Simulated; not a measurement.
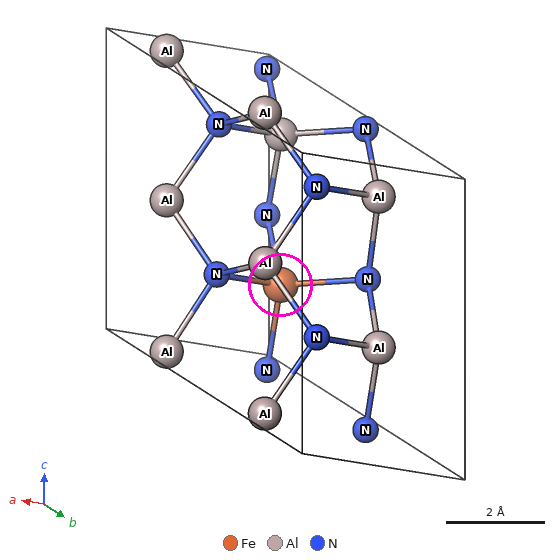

Figure: ball-and-stick view from a general direction. The supercell is drawn as a box. The host is AlN, in a cell of 16 sites, and the cell is neutral. A ring marks the defect's site.

Question: Describe the defect.

Answer: Iron on an aluminium site (a substitutional impurity). It is bonded to four N in a tetrahedral arrangement at about 2.0 Å.

Computational set-up: unnamed code, DFT PBE, scalar-relativistic, plane waves, PAW, wavefunction cutoff 420 eV, 2×2×2 k-mesh, Gaussian smearing of 0.01 eV, collinear spins.

Question: Does the defect carry a magnetic moment?

Answer: Yes, a net moment of 5.0 μB per cell in this solution.

The atoms were relaxed in the host's cell with the program, DFT PBE, scalar-relativistic, plane waves, PAW.

Run time: the PBE relaxation behind this (16 atoms in its input) took 11 s of wall time on 4 threads of Intel Xeon at 2.7 GHz, with a peak memory of 0.67 GiB. The machine was shared, and the program was a development build.
